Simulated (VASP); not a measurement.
## HfO2: formation energy of Mg on the O site

Wanted: what Mg on the O site costs in HfO2 and how the lattice relaxes round it. The start is a cell from a database of measured crystal structures.

Program: VASP 6.6.1. Level of theory: PBE; plane waves and PAW (Hf, O), in the first sound run; inputs show where later runs differ. Results are calculated unless marked as measured.

**1. The host crystal**

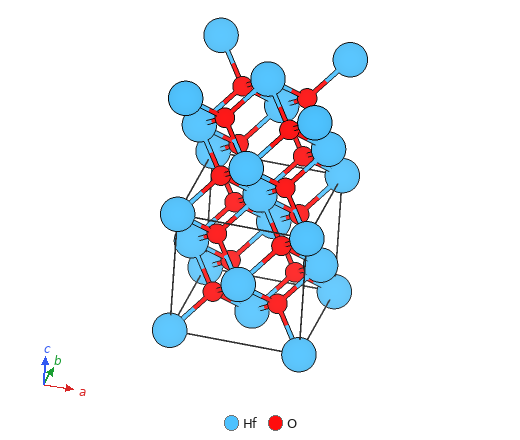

Start, viewed from a free direction; hafnium blue, oxygen red. 1×1×2 cells are drawn. This picture shows the conventional cell, with its axes. Some periodic images of atoms are drawn too.

As a file:

```xyz
3
Lattice="0.0000 2.5575 2.5575 2.5575 0.0000 2.5575 2.5575 2.5575 0.0000" Properties=species:S:1:pos:R:3 pbc="T T T"
Hf    0.0000    0.0000    0.0000
O     3.8363    3.8363    3.8363
O     1.2788    1.2788    1.2788
```

**2. Relaxing the host crystal**

The later steps need the crystal at this functional's own lattice; a raised cutoff keeps the stress reliable while the cell changes.

File INCAR:

```
SYSTEM = HfO2
PREC = Accurate
ENCUT = 520
EDIFF = 1E-06
NELM = 120
ISMEAR = 0
SIGMA = 0.05
LREAL = .FALSE.
ALGO = Normal
GGA = PE
NBANDS = 14
LORBIT = 11
LWAVE = .FALSE.
LCHARG = .FALSE.
KPAR = 4
IBRION = 2
NSW = 40
ISIF = 3
EDIFFG = -0.02
POTIM = 0.4
```

File POSCAR:

```
HfO2
1.0
    0.0000000000      2.5575000000      2.5575000000
    2.5575000000      0.0000000000      2.5575000000
    2.5575000000      2.5575000000      0.0000000000
Hf O
1 2
Direct
    0.0000000000      0.0000000000      0.0000000000
    0.7500000000      0.7500000000      0.7500000000
    0.2500000000      0.2500000000      0.2500000000
```

File KPOINTS:

```
Automatic mesh
0
Gamma
6 6 6
0 0 0
```

Potentials, in the order of the species: Hf and O (PBE family, release 64).

Started as:

```sh
$ mpirun -np 4 vasp_std
```

What it wrote:

```text
[banner, memory and clock lines left out]
running    4 mpi-ranks, on    1 nodes
 distrk:  each k-point on    1 cores,    4 groups
 distr:  one band on    1 cores,    1 groups

 POSCAR found type information on POSCAR HfO
 POSCAR found :  2 types and       3 ions
 LDA part: xc-table for (Slater+PW92), standard interpolation
 POSCAR, INCAR and KPOINTS ok, starting setup
 FFT: planning ... GRIDC
 FFT: planning ... GRID_SOFT
 FFT: planning ... GRID
 WAVECAR not read
 entering main loop
       N       E                     dE             d eps       ncg     rms          rms(c)
DAV:   1     0.649368214388E+02    0.64937E+02   -0.79937E+03   448   0.104E+03
DAV:   2    -0.322939579803E+02   -0.97231E+02   -0.91628E+02   682   0.225E+02
DAV:   3    -0.362266870878E+02   -0.39327E+01   -0.39178E+01   556   0.452E+01
DAV:   4    -0.362517571250E+02   -0.25070E-01   -0.25063E-01   538   0.414E+00
DAV:   5    -0.362520803497E+02   -0.32322E-03   -0.32321E-03   550   0.392E-01    0.221E+01
DAV:   6    -0.305697209387E+02    0.56824E+01   -0.16844E+01   502   0.329E+01    0.102E+01
DAV:   7    -0.303931289788E+02    0.17659E+00   -0.40798E-01   490   0.516E+00    0.560E+00
DAV:   8    -0.303012346443E+02    0.91894E-01   -0.16015E-01   454   0.392E+00    0.629E-01
DAV:   9    -0.303007031863E+02    0.53146E-03   -0.63249E-03   598   0.689E-01    0.238E-01
DAV:  10    -0.303011503670E+02   -0.44718E-03   -0.11236E-03   502   0.303E-01    0.740E-02
DAV:  11    -0.303011426027E+02    0.77643E-05   -0.11928E-04   544   0.961E-02    0.203E-02
DAV:  12    -0.303011442051E+02   -0.16024E-05   -0.14760E-05   514   0.282E-02    0.496E-03
DAV:  13    -0.303011440933E+02    0.11180E-06   -0.54657E-07   428   0.648E-03
   1 F= -.30301144E+02 E0= -.30301144E+02  d E =-.303011E+02
 curvature:   0.00 expect dE= 0.000E+00 dE for cont linesearch  0.000E+00
 trial: gam= 0.00000 g(F)=  0.325E-49 g(S)=  0.942E-01 ort = 0.000E+00 (trialstep = 0.100E+01)
 search vector abs. value=  0.942E-01
 bond charge predicted
       N       E                     dE             d eps       ncg     rms          rms(c)
DAV:   1    -0.306751771107E+02   -0.37403E+00   -0.66025E+00   484   0.249E+01    0.567E+00
DAV:   2    -0.303162241091E+02    0.35895E+00   -0.13560E+00   478   0.100E+01    0.230E+00
DAV:   3    -0.303018059950E+02    0.14418E-01   -0.41308E-02   484   0.200E+00    0.136E+00
DAV:   4    -0.302977939614E+02    0.40120E-02   -0.39610E-03   514   0.592E-01    0.135E-01
DAV:   5    -0.302976193586E+02    0.17460E-03   -0.35920E-04   538   0.162E-01    0.354E-02
DAV:   6    -0.302976320634E+02   -0.12705E-04   -0.88977E-05   538   0.696E-02    0.168E-02
DAV:   7    -0.302976308385E+02    0.12250E-05   -0.78837E-06   550   0.224E-02    0.571E-03
DAV:   8    -0.302976310583E+02   -0.21979E-06   -0.13297E-07   296   0.323E-03
   2 F= -.30297631E+02 E0= -.30297631E+02  d E =0.351304E-02
 trial-energy change:    0.003513  1 .order    0.005966   -0.094239    0.106170
 step:   0.4886(harm=  0.4702)  dis= 0.00000  next Energy=   -30.324452 (dE=-0.233E-01)
 bond charge predicted
       N       E                     dE             d eps       ncg     rms          rms(c)
DAV:   1    -0.304239280356E+02   -0.12630E+00   -0.17023E+00   478   0.124E+01    0.295E+00
DAV:   2    -0.303295259696E+02    0.94402E-01   -0.37013E-01   472   0.518E+00    0.121E+00
DAV:   3    -0.303257232805E+02    0.38027E-02   -0.10085E-02   502   0.988E-01    0.701E-01
DAV:   4    -0.303247195225E+02    0.10038E-02   -0.87006E-04   514   0.260E-01    0.395E-02
DAV:   5    -0.303246940111E+02    0.25511E-04   -0.61752E-05   556   0.647E-02    0.124E-02
DAV:   6    -0.303246914322E+02    0.25789E-05   -0.10227E-05   538   0.234E-02    0.683E-03
DAV:   7    -0.303246912334E+02    0.19880E-06   -0.91215E-07   314   0.741E-03
   3 F= -.30324691E+02 E0= -.30324691E+02  d E =-.235471E-01
 curvature:  -0.23 expect dE=-0.352E-06 dE for cont linesearch -0.352E-06
 trial: gam=-0.00397 g(F)=  0.316E-49 g(S)=  0.150E-05 ort = 0.376E-03 (trialstep = 0.898E+00)
 search vector abs. value=  0.124E-09
 reached required accuracy - stopping structural energy minimisation
```

It took 8.2 s on 4 MPI ranks of AMD EPYC 7R43, shared host; peak memory 0.54 GiB; 30 s of CPU time.

The logs omit lines about the potential files and the build; timing stands in the text.

From OUTCAR (step 2):

```text
ion  position               nearest neighbor table
   1  0.000  0.000  0.000-   2 2.21   2 2.21   2 2.21   2 2.21   3 2.21   3 2.21   3 2.21   3 2.21

  LATTYP: Found a face centered cubic cell.
 ALAT       =     5.1150000000

 Subroutine GETGRP returns: Found 48 space group operations
 (whereof 48 operations were pure point group operations)

The static configuration has the point symmetry O_h .

 Found     16 irreducible k-points:

   k-points           NKPTS =     16   k-points in BZ     NKDIM =     16   number of bands    NBANDS=     14

   dimension x,y,z NGX =    28 NGY =   28 NGZ =   28
   dimension x,y,z NGXF=    56 NGYF=   56 NGZF=   56

   ENCUT  =  520.0 eV  38.22 Ry    6.18 a.u.   6.72  6.72  6.72*2*pi/ulx,y,z

   NELECT =      16.0000    total number of electrons

 k-points in reciprocal lattice and weights: Automatic mesh
   0.00000000  0.00000000  0.00000000       0.005
   0.16666667  0.00000000  0.00000000       0.037
   0.33333333  0.00000000  0.00000000       0.037
   0.50000000  0.00000000  0.00000000       0.019
   0.16666667  0.16666667  0.00000000       0.028
   0.33333333  0.16666667  0.00000000       0.111
   0.50000000  0.16666667  0.00000000       0.111
  -0.33333333  0.16666667  0.00000000       0.111
  -0.16666667  0.16666667  0.00000000       0.056
[...]
-0.33333333  0.33333333  0.16666667       0.111
  -0.33333333  0.50000000  0.16666667       0.056

 average (electrostatic) potential at core
       1 -36.1258       2 -69.2937       3 -69.2937

 E-fermi :   4.8201

 k-point     1 :       0.0000    0.0000    0.0000
  band No.  band energies     occupation
    ...
      4      -0.8190      2.00000
      5      -0.8190      2.00000
      6       3.9352      2.00000
      7       3.9352      2.00000
      8       3.9352      2.00000
      9       8.3548      0.00000
     10       8.3548      0.00000
     11      10.4121      0.00000
     12      14.9091      0.00000
     13      14.9091      0.00000
    ...

 k-point     2 :       0.1667    0.0000    0.0000
  band No.  band energies     occupation
    ...
      4      -0.5612      2.00000
      5      -0.1157      2.00000
      6       3.1908      2.00000
      7       3.4729      2.00000
      8       3.4729      2.00000
      9       8.8107      0.00000
     10       8.8107      0.00000
     11      11.3476      0.00000
     12      13.8762      0.00000
     13      14.4798      0.00000
    ...

 k-point     3 :       0.3333    0.0000    0.0000
  band No.  band energies     occupation
    ...
      4      -0.0324      2.00000
      5       1.2105      2.00000
      6       2.0206      2.00000
      7       2.8643      2.00000
      8       2.8643      2.00000
      9       9.1719      0.00000
     10       9.1719      0.00000
     11      11.3785      0.00000
     12      13.9614      0.00000
     13      13.9614      0.00000
    ...

  Total       -0.0062296     -0.0062296     -0.0062296      0.0000000      0.0000000      0.0000000
  in kB       -0.3072919     -0.3072919     -0.3072919      0.0000000      0.0000000      0.0000000
  external PRESSURE =      -0.3072919 kB  Pullay stress =       0.0000000 kB

  energy-cutoff  :      520.00
  volume of cell :       32.48
      direct lattice vectors                 reciprocal lattice vectors
    -0.000000000  2.532380781  2.532380781    -0.197442661  0.197442661  0.197442661
     2.532380781 -0.000000000  2.532380781     0.197442661 -0.197442661  0.197442661
     2.532380781  2.532380781 -0.000000000     0.197442661  0.197442661 -0.197442661

 POSITION                                       TOTAL-FORCE (eV/Angst)
 -----------------------------------------------------------------------------------
      0.00000     -0.00000      0.00000        -0.000000     -0.000000      0.000000
      3.79857      3.79857      3.79857         0.000000      0.000000     -0.000000
      1.26619      1.26619      1.26619         0.000000     -0.000000     -0.000000
 -----------------------------------------------------------------------------------
    total drift:                                0.000000      0.000000      0.000000

  FREE ENERGIE OF THE ION-ELECTRON SYSTEM (eV)
  ---------------------------------------------------
  free  energy   TOTEN  =       -30.3246912334 eV

  energy  without entropy=      -30.3246912334  energy(sigma->0) =      -30.32469123

 reached required accuracy - stopping structural energy minimisation

 total charge
# of ion       s       p       d       tot
------------------------------------------
    1        0.468   0.746   1.959   3.173
    2        1.561   3.547   0.000   5.108
    3        1.561   3.547   0.000   5.108
--------------------------------------------------
tot          3.590   7.840   1.959  13.389

[... 3 further parts left out ...]
```

The gap is read on the k-mesh alone, so it is an upper bound where the band edges lie off the mesh. The data set Hf keeps the semicore shell frozen, which is cheaper and a little less accurate. The run keeps the 48 symmetry operations of its start, so it cannot find a distortion of lower symmetry.

Relaxation path:

```
step  energy less that of the first step (eV)  largest force (eV/Å)  pressure (GPa)  volume (Å³)
   1                                   0.0000                0.0000           -7.48        33.46
   2                                   0.0035                0.0000            8.96        31.48
   3                                  -0.0235                0.0000           -0.03        32.48
```

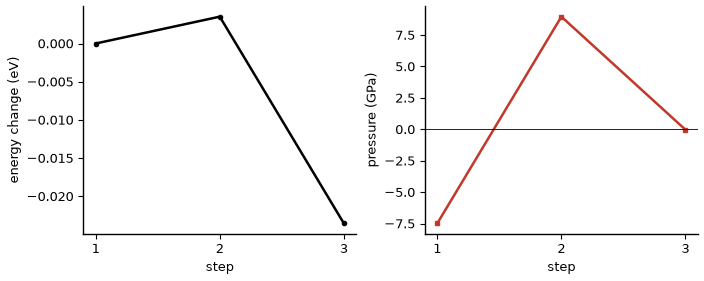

Energy and pressure along the relaxation.

| conventional cell, symmetrised | before | after | change |
| --- | --- | --- | --- |
| a (Å) | 5.115 | 5.065 | -1.0 % |
| b (Å) | 5.115 | 5.065 | -1.0 % |
| c (Å) | 5.115 | 5.065 | -1.0 % |
| volume (Å³/atom) | 11.15 | 10.83 | -2.9 % |

Final coordinates:

```xyz
3
Lattice="0.0000 2.5324 2.5324 2.5324 0.0000 2.5324 2.5324 2.5324 0.0000" Properties=species:S:1:pos:R:3 pbc="T T T"
Hf    0.0000    0.0000    0.0000
O     3.7986    3.7986    3.7986
O     1.2662    1.2662    1.2662
```

A gap read on the k-mesh alone can miss the band edges.

Numbers from this step:

| Property | Result |
| --- | --- |
| electronic steps | 28 |
| electrons | 16 |
| free energy (TOTEN) | -30.32 eV |
| Fermi energy | 4.820 eV |
| metallic | no |
| gap on the k-mesh | 3.760 eV |
| least direct gap on the k-mesh | 3.760 eV |

The run ended after 3 ionic steps, 0.024 eV below its first step, once forces and stress met EDIFFG = -0.02.

(Continued in part 2 of 11.)

[Lines on the potential files, build, host, timing and source positions are cut from VASP's logs without a mark.]

[Logs are printed without paths, hosts, clocks, repeated set-up lines and the standing remarks that a program may print on its own settings, such as how far it seeks lower states.]

[Hosts, paths, dates, database ids (printed as entryN), source tags and the programs' standing remarks are cut or masked in the printed files.]

[Runs that stopped without an error message from VASP are left out.]

[In band tables of VASP the shares of atoms and orbitals are scaled to a sum of 1 inside the atoms' spheres.]
